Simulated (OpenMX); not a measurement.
Input

```
System.CurrrentDirectory             ./
System.Name                          ZrSe2
DATA.PATH                            ./DFT_DATA13
level.of.stdout                      1
level.of.fileout                     1
Species.Number                       3
<Definition.of.Atomic.Species
  Se  Se7.0-s3p2d2           Se_PBE13
  Zr  Zr7.0-s3p2d2           Zr_PBE13
  E   H7.0-s2p1              E
Definition.of.Atomic.Species>

Atoms.Number                         8
Atoms.SpeciesAndCoordinates.Unit     FRAC
<Atoms.SpeciesAndCoordinates
    1  Se    0.6666666667    0.3333333334    0.3087944664   3.000  3.000
    2  Zr    0.0000000000    0.0000000000    0.3725296443   6.000  6.000
    3  Se    0.3333333333    0.6666666666    0.4362648221   3.000  3.000
    4  Se    0.6666666667    0.3333333334    0.5637351779   3.000  3.000
    5  Zr    0.0000000000    0.0000000000    0.6274703557   6.000  6.000
    6  Se    0.3333333333    0.6666666666    0.6912055336   3.000  3.000
    7  E     0.3333333333    0.6666666666    0.7817852437   0.000  0.000
    8  E     0.6666666667    0.3333333334    0.2182147563   0.000  0.000
Atoms.SpeciesAndCoordinates>

Atoms.UnitVectors.Unit               Ang
<Atoms.UnitVectors
     3.7979980585   -0.0000000000    0.0000000000
    -1.8989990293    3.2891628023    0.0000000000
     0.0000000000    0.0000000000   24.2880000000
Atoms.UnitVectors>

scf.XcType                           GGA-PBE
scf.SpinPolarization                 off
scf.ElectronicTemperature            580.226
scf.energycutoff                     400.0
scf.maxIter                          100
scf.EigenvalueSolver                 band
scf.Kgrid                            9 9 1
scf.Mixing.Type                      rmm-diisk
scf.Init.Mixing.Weight               0.05
scf.Min.Mixing.Weight                0.001
scf.Max.Mixing.Weight                0.3
scf.Mixing.History                   25
scf.Mixing.StartPulay                8
scf.criterion                        1.0e-8
MD.Type                              nomd
```

Launched as:

```sh
openmx ZrSe2.dat -nt 1 > ZrSe2.std
```

Not relaxed (largest force 0.7 eV/Å).

Method: OpenMX, Kohn-Sham DFT of a periodic cell, PBE, OpenMX 2013 PBE set.

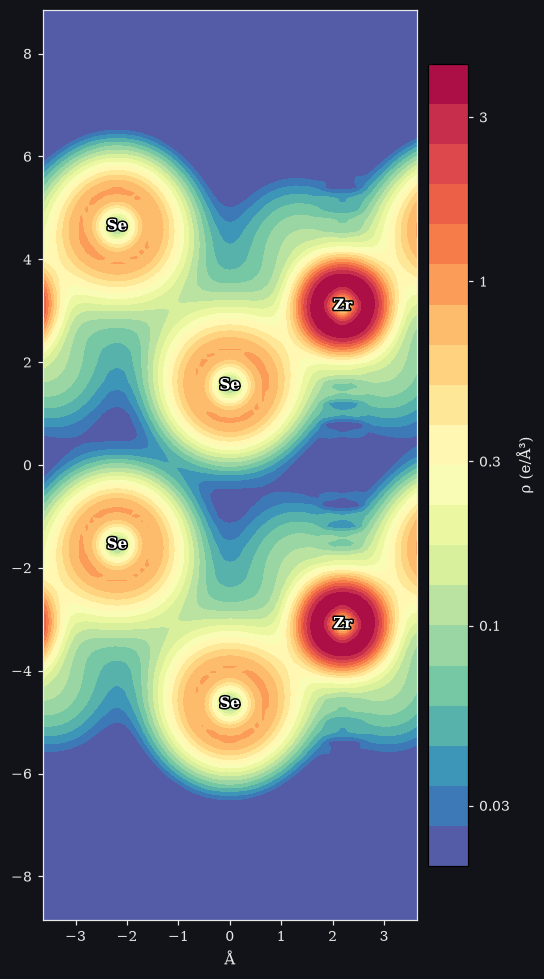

ZrSe₂ (slab). Valence pseudo-density on the (110) plane of the calculation cell, a cut from vacuum to vacuum.

### Interpret the plot.

The section cuts through Se and Zr sites. Zr–Se (2.68 Å): ρ is about 0.36 e/Å³ halfway. The density dies away to nearly zero in the vacuum.

### Does the calculation give a band gap?

It is gapped, with a Kohn–Sham gap of 0.43 eV on the k-point mesh, an upper bound to the gap of this method.

The PBE single point behind this (6 atoms in its input) took 2.7 min of wall time on one thread of Arm Neoverse V1. The host was shared, so the time is rough.
